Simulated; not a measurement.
# Li interstitial in BaLiF₃: how the atoms around it move

A Li interstitial in BaLiF₃, a crystal with space group Pm3̄m: neutral, in a supercell of 81 atoms whose total spin moment was set to 1 μB. The atoms were relaxed with PBEsol.

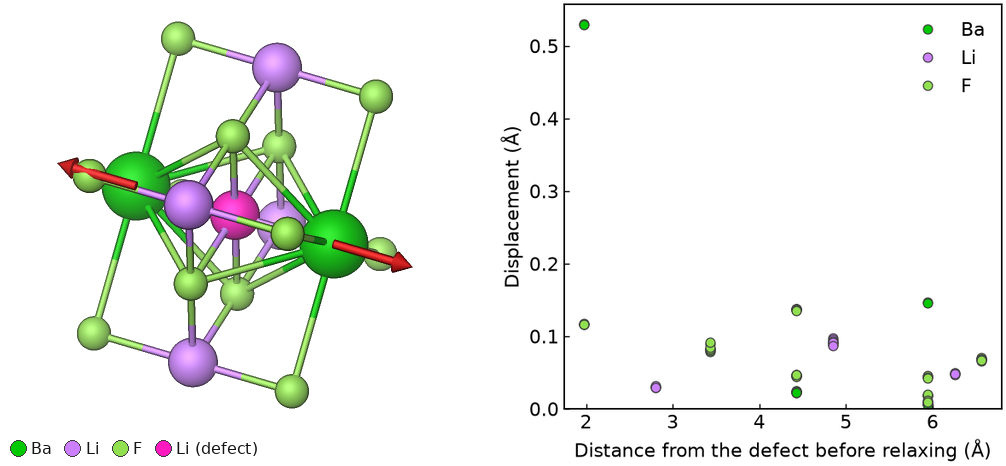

Left: the surroundings of the defect before relaxing, with arrows 3 times as long as the displacements. Right: how far each other atom moves.

The nearest neighbours of the Li atom are four F and two Ba. Some of them move toward it and others away: F from 1.98 Å to 1.86 Å; Ba from 1.98 Å to 2.51 Å. The largest displacement of another atom is 0.53 Å; beyond 5.6 Å, half the shortest distance between a defect and its periodic image, no atom moves by more than 0.15 Å.

Measured cost: 100 s on 4 threads of Intel Xeon 6975P-C (Granite Rapids), shared host (relaxation of atoms, PBEsol, spin-polarised, Ba16Li17F48, 81 atoms, k-mesh 1×1×1, cutoff 420 eV).
